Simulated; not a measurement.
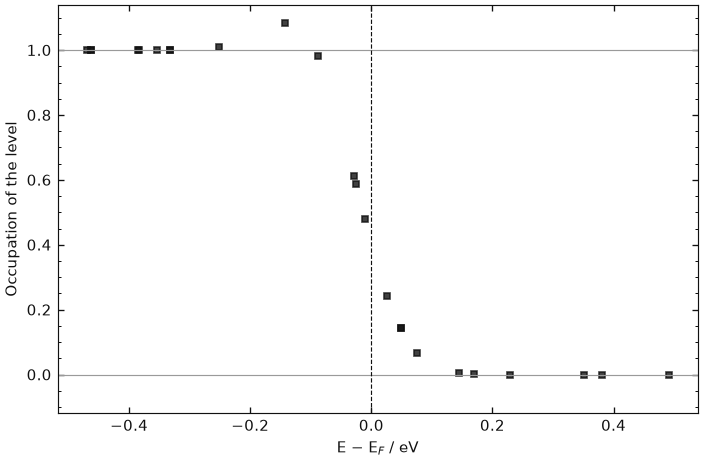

Occupations of the one-electron levels of the k mesh against their energy, from a run on Li, space group P6_3/mmc, 2 atoms in the cell, with the program.

Question: Which smearing scheme was used (Fermi-Dirac, Gaussian, Methfessel-Paxton or cold), and about what width?

Answer: cold (Marzari-Vanderbilt) smearing with a width of 0.1 eV. The occupations overshoot 1 below the Fermi level (up to 1.08) but never turn negative, and they are not symmetric about it.

The run behind this (2 atoms in its input) took 1.8 s on one thread of Intel Xeon Platinum 8259CL (Skylake/Cascade Lake). The host was shared, so the time is rough. The program was a development build.
